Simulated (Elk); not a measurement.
## RbScS2 (R-3m): refractive index against wavelength

The refractive index of RbScS2 (R-3m) along x below the direct gap (2.50 eV on the mesh) is read from one computed spectrum, n = √(Re ε). x, y and z are the Cartesian axes of the input cell.

Cell: a, b, c = 7.869, 7.869, 7.869 Å (primitive vectors), 4 atoms.

Method: Elk 11.2.3 (patched build), PBE, independent particles, k-mesh 10×10×10, Lorentzian half width 0.15 eV.

Launch of the response step: `OMP_NUM_THREADS=4 elk`. The run took 71 s, its band step included, on 4 threads of Arm Neoverse V2 (shared host).

```
wavelength (nm)  photon energy E (eV)       n
           3000                 0.413  2.5536
           2000                 0.620  2.5668
           1550                 0.800  2.5833
           1310                 0.946  2.6005
           1064                 1.165  2.6336
            850                 1.459  2.6958
            700                 1.771       ?
```

In the single-oscillator model n² − 1 = E₀E_d/(E₀² − E²), so 1/(n² − 1) = E₀/E_d − E²/(E₀E_d) is linear in E².

Working, on the rows shown:

| x = E² (eV²) | y = 1/(n² − 1) |
| --- | --- |
| 0.170801 | 0.181131 |
| 0.384302 | 0.17894 |
| 0.639837 | 0.17626 |
| 0.895757 | 0.173533 |
| 1.35784 | 0.168468 |
| 2.12762 | 0.159557 |

Means: x̄ = 0.92936, ȳ = 0.17298. Σ(x − x̄)(y − ȳ) = -0.02842, Σ(x − x̄)² = 2.577. Slope = -0.02842 / 2.577 = -0.01103; intercept = ȳ − slope · x̄ = 0.18323. Turned back into n, the line misses the rows shown by at most 0.0015.

Task: What does the fit predict for the withheld row, and how well does it do?

Result: At x = 3.1372 the line gives y = 0.14863, that is 2.7799. The run gave 2.7949, so the extrapolation is off by 0.015, 6 % of the range in the table. Beyond its data the fit drifts from the curve.

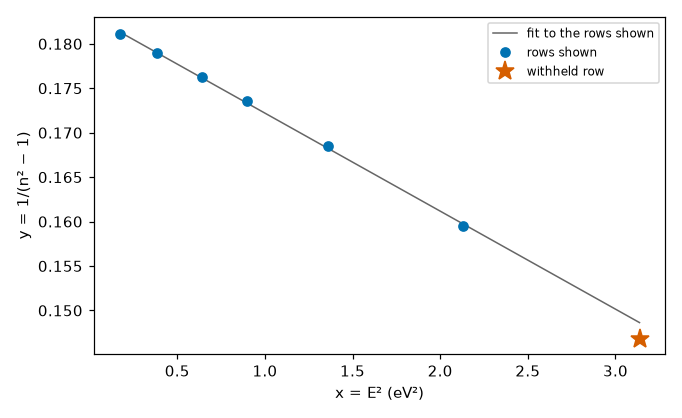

Refitted with all rows, the slope is -0.01154 and the intercept 0.18361. These give E₀ = √(intercept/−slope) = 3.99 eV and E_d = E₀/intercept = 21.7 eV; E₀ is 1.6 times the direct gap. The electronic limit at long wavelengths, without lattice vibrations, is n = √(1 + 1/intercept) = 2.539. Excitons are left out and so are local fields; PBE gaps are as a rule too small. The values come from a sum over the points of one k-mesh and carry its error, which grows as the direct gap shrinks. Spin-orbit coupling is left out.

[Logs are printed without paths, hosts, clocks, repeated set-up lines and the standing remarks that a program may print on its own settings, such as how far it seeks lower states.]
